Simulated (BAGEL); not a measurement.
**CASPT2(16,12)/6-31G(d) (density fitting with cc-pvqz-jkfit, spherical functions) run of CO2 (carbon dioxide)**

Aim: the vertical ionisation energy of CO2 (carbon dioxide) at CASPT2(16,12)/6-31G* (density fitting with cc-pvqz-jkfit, spherical functions), from 2 runs. 

The results are computed with BAGEL 1.2.2.

4 further runs of the same task are left out: 1 that didn't finish, 3 set aside as unsound or not needed.

**Measured values to compare with.**

NIST CCCBDB quotes, for the gas: vertical ionisation energy 13.78 eV.

How close the calculation comes is told below.

## 1. The molecule

The species is CO2 (3 atoms), meant as a singlet with charge 0. SMILES: `O=C=O`. The coordinates come from a PBE0-D4/def2-TZVP relaxation.

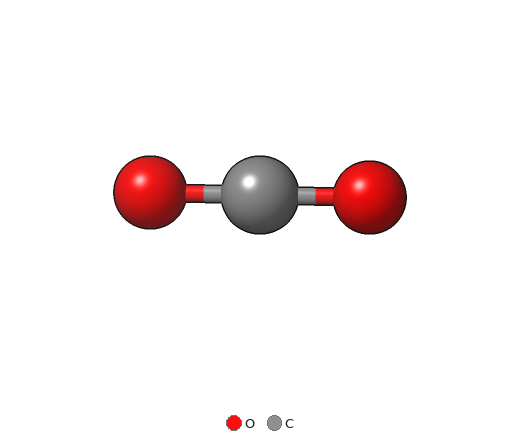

The structure, seen from a chosen angle (oxygen red, carbon grey).

## 2. The energy at CASPT2(16,12)/6-31G(d) (density fitting with cc-pvqz-jkfit, spherical functions)

Contents of input.json:

```json
{ "bagel": [

{
  "title": "molecule",
  "basis": "6-31gs.json",
  "df_basis": "cc-pvqz-jkfit",
  "angstrom": true,
  "geometry": [
    { "atom": "O", "xyz": [       0.371620,      -1.091900,       0.088230 ] },
    { "atom": "C", "xyz": [       0.000120,       0.000050,       0.000070 ] },
    { "atom": "O", "xyz": [      -0.371750,       1.091850,      -0.088290 ] }
  ]
},

{ "title": "hf", "charge": 0 },

{ "title": "casscf", "nstate": 1, "nact": 12, "nclosed": 3, "charge": 0, "maxiter": 200, "natocc": true },

{ "title": "print", "file": "orbitals.molden", "orbitals": true },

{ "title": "smith", "method": "caspt2", "ms": true, "xms": true, "sssr": true, "shift": 0.0, "ncore": 3 }

]}
```

The basis set 6-31G* is read from a file made from the Basis Set Exchange's data (not shown).

Started as:

```
$ BAGEL_NUM_THREADS=1 BAGEL input.json > input.out
```

What it wrote:

```text
* using 1 threads per process

  ===============================================================
  ===============================================================

  *** Geometry ***

  { "atom" : "O", "xyz" : [      0.702260,     -2.063392,      0.166731 ] },
  { "atom" : "C", "xyz" : [      0.000227,      0.000094,      0.000132 ] },
  { "atom" : "O", "xyz" : [     -0.702506,      2.063297,     -0.166844 ] },

  Number of auxiliary basis functions:      318

  Since a DF basis is specified, we compute 2- and 3-index integrals:
    o Being stored without compression. Storage requirement is 0.004 GB

  Number of basis functions:       42
  Number of electrons      :       22

    * METHOD: MOLECULE                             0.06

  *** RHF ***

  === Nuclear Repulsion ===
    58.5547118493

      * DIIS with orbital gradients will be used.

  === RHF iteration (6-31gs.json) ===
      0       -187.46286876          0.03999529           0.01
      1       -187.55086444          0.02974088           0.01
      2       -187.63202559          0.00185429           0.01
      3       -187.63261890          0.00027466           0.01
      4       -187.63263591          0.00010808           0.01
      5       -187.63263868          0.00001580           0.01
[... 4 lines of this table left out ...]
     10       -187.63263874          0.00000003           0.01
     11       -187.63263874          0.00000000           0.01
    * SCF iteration converged.

    * Permanent dipole moment:
           (   -0.000269,    -0.000125,    -0.000147) a.u.

    * METHOD: HF                                   0.14

  ---------------------------
      CASSCF calculation
  ---------------------------

    * nstate   :      1
    * nclosed  :      3
    * nact     :     12
    * nvirt    :     27
  === CASSCF iteration (6-31gs.json) ===

    * Using the second-order algorithm

      0  0      -187.71813562     1.15e-02      6.33

      1  0      -187.77309008     4.67e-03      7.79

      2  0      -187.78445459     1.20e-03      7.71

[... 33 lines of this table left out ...]

     20  0      -187.80898217     9.01e-09      7.05

    * Second-order optimization converged. *

     guess   0:   closed 11111111....         open ............

  === FCI iteration ===

      0  0      -187.62497126     1.39e-03      0.36
      1  0      -187.77950883     6.44e-04      0.35
      2  0      -187.80496539     2.53e-04      0.36
      3  0      -187.80854163     8.86e-05      0.36
      4  0      -187.80891939     3.54e-05      0.36
      5  0      -187.80897343     1.25e-05      0.36
[... 10 lines of this table left out ...]
     16  0      -187.80898217     2.22e-10      0.37
     17  0 *    -187.80898217     8.05e-11      0.34

     * ci vector, state   0, <S^2> = 0.0000
       22222222....    -0.9595953670
       2222222.2...     0.0793661588
       222222.2.2..     0.0793661568
       222222abab..    -0.0646551474
       222222baba..    -0.0646551474
       222.2222.2..     0.0563422342
       2222.2222...     0.0563421745
       222222aabb..    -0.0547606102
       222222bbaa..    -0.0547606102

    * METHOD: CASSCF                             160.77

    * METHOD: PRINT                                0.00

  === SMITH program ===

    * freezing 3 orbitals

    * Approximate memory requirement for SMITH calulation per MPI process:
      o Storage requirement for T-amplitude, lambda, and residual is 0.00 GB
      o Storage requirement for MO integrals is 0.00 GB
    * Calculating and saving rdm4f

    * Third and Fock-weighted fourth order RDM ( 1, 1) evaluation
      will be done with 5 passes

    * Zeroth order energy : state  0      -13.8411901882

    * CASPT2 iteration is performed using redundant basis

      ---- iteration ----

        0    -0.28178897     0.01046162      0.98
        1    -0.28323233     0.00076397      0.97
        2    -0.28324498     0.00007722      0.99
        3    -0.28324508     0.00000758      0.98
        4    -0.28324508     0.00000097      1.00

      -------------------

    * CASPT2 energy : state  0     -188.0922272520
        reference weight              0.9342942158

    * METHOD: SMITH                              132.07

  ===============================================================
```

Run time: 4.9 min. Hardware: 1 thread of Arm Neoverse V1, shared host; peak memory 12 GiB.

## 3. The doublet cation at the same level

Contents of caspt2.json:

```json
{ "bagel" : [

{
  "title" : "molecule",
  "basis" : "6-31gs.json",
  "df_basis" : "cc-pvqz-jkfit",
  "angstrom" : true,
  "geometry" : [
    { "atom" : "O", "xyz" : [       0.371620,      -1.091900,       0.088230 ] },
    { "atom" : "C", "xyz" : [       0.000120,       0.000050,       0.000070 ] },
    { "atom" : "O", "xyz" : [      -0.371750,       1.091850,      -0.088290 ] }
  ]
},

{
  "title" : "hf",
  "charge" : 2
},

{
  "title" : "casscf",
  "nstate" : 1,
  "nact" : 12,
  "nclosed" : 3,
  "charge" : 1,
  "nspin" : 1,
  "maxiter" : 200,
  "natocc" : true
},

{
  "title" : "print",
  "file" : "orbitals.molden",
  "orbitals" : true
},

{
  "title" : "smith",
  "method" : "caspt2",
  "ms" : true,
  "xms" : true,
  "sssr" : true,
  "shift" : 0.0,
  "ncore" : 3
}

]}
```

The basis set 6-31G* is read from a file made from the Basis Set Exchange's data (not shown).

Started as:

```
$ BAGEL_NUM_THREADS=1 BAGEL caspt2.json > caspt2.out
```

What it wrote:

```text
* using 1 threads per process

  ===============================================================
  ===============================================================

  *** Geometry ***

  { "atom" : "O", "xyz" : [      0.702260,     -2.063392,      0.166731 ] },
  { "atom" : "C", "xyz" : [      0.000227,      0.000094,      0.000132 ] },
  { "atom" : "O", "xyz" : [     -0.702506,      2.063297,     -0.166844 ] },

  Number of auxiliary basis functions:      318

  Since a DF basis is specified, we compute 2- and 3-index integrals:
    o Being stored without compression. Storage requirement is 0.004 GB

  Number of basis functions:       42
  Number of electrons      :       22

    * METHOD: MOLECULE                             0.06

  *** RHF ***

  === Nuclear Repulsion ===
    58.5547118493

      * DIIS with orbital gradients will be used.

  === RHF iteration (6-31gs.json) ===
      0       -186.04081904          0.03679100           0.01
      1       -186.18448329          0.01530062           0.01
      2       -186.20731085          0.00464394           0.01
[... 11 lines of this table left out ...]
     14       -186.21215913          0.00000001           0.01
    * SCF iteration converged.

    * Permanent dipole moment:
           (   -0.000241,    -0.000057,    -0.000127) a.u.

    * METHOD: HF                                   0.14

  ---------------------------
      CASSCF calculation
  ---------------------------

    * nstate   :      1
    * nclosed  :      3
    * nact     :     12
    * nvirt    :     27
  === CASSCF iteration (6-31gs.json) ===

    * Using the second-order algorithm

      0  0      -187.25969398     2.84e-02     12.56

      1  0      -187.31835894     2.56e-03     13.68
[... 33 lines of this table left out ...]
     18  0      -187.35631977     6.42e-09     15.12

    * Second-order optimization converged. *

     guess   0:   closed 1111111.....         open .......1....

  === FCI iteration ===

      0  0      -187.12860692     1.16e-03      0.61
      1  0      -187.31716577     5.59e-04      0.61
      2  0      -187.34971378     2.43e-04      0.61
[... 16 lines of this table left out ...]
     19  0      -187.35631977     2.25e-10      0.64
    ** throwing out 1 trial vectors **
     20  0      -187.35631977     1.71e-10      0.61
    ** throwing out 1 trial vectors **
     21  0      -187.35631977     1.08e-10      0.61
    ** throwing out 1 trial vectors **
     22  0 *    -187.35631977     5.54e-11      0.56

     * ci vector, state   0, <S^2> = 0.7500
       2222222a....    -0.9403981823
       222222aba...    -0.1373790416
       22222ba2.a..     0.0972222332
       222222.a2...    -0.0847983584
       22222aa2.b..    -0.0816563614
       222222aab...    -0.0714657019
       22222.2a.2..    -0.0685213614
       222222baa...    -0.0659133397
       222.222a.2..    -0.0581490204
       222b22aaba..    -0.0509094354
       22222a2.ab..     0.0501511413

    * METHOD: CASSCF                             284.41

    * METHOD: PRINT                                0.01

  === SMITH program ===

    * freezing 3 orbitals

    * Approximate memory requirement for SMITH calulation per MPI process:
      o Storage requirement for T-amplitude, lambda, and residual is 0.00 GB
      o Storage requirement for MO integrals is 0.00 GB
    * Calculating and saving rdm4f

    * Third and Fock-weighted fourth order RDM ( 1, 1) evaluation
      will be done with 7 passes

    * Zeroth order energy : state  0      -18.5453850820

    * CASPT2 iteration is performed using redundant basis

      ---- iteration ----

        0    -0.24545494     0.00874777      1.03
        1    -0.24647002     0.00058898      1.01
        2    -0.24647776     0.00005810      1.01
        3    -0.24647782     0.00000519      1.02
        4    -0.24647782     0.00000067      1.02

      -------------------

    * CASPT2 energy : state  0     -187.6027975951
        reference weight              0.9420823683

    * METHOD: SMITH                              197.16

  ===============================================================
```

It took 8 min on 1 thread of Arm Neoverse V1, shared host; peak memory 14 GiB.

## 4. Summary of results

At CASPT2(16,12)/6-31G* (density fitting with cc-pvqz-jkfit, spherical functions), 3 core orbitals frozen:

```
                                          quantity          value
                         singlet CO2: total energy  -188.09223 Eh
                      doublet cation: total energy  -187.60280 Eh
vertical ionisation energy (to the doublet cation)      13.318 eV
```

**Reading.** The vertical ionisation energy comes to 13.32 eV (307 kcal/mol). The measured vertical value is 13.78 eV (NIST CCCBDB): this level is 0.46 eV (3 %) too low.
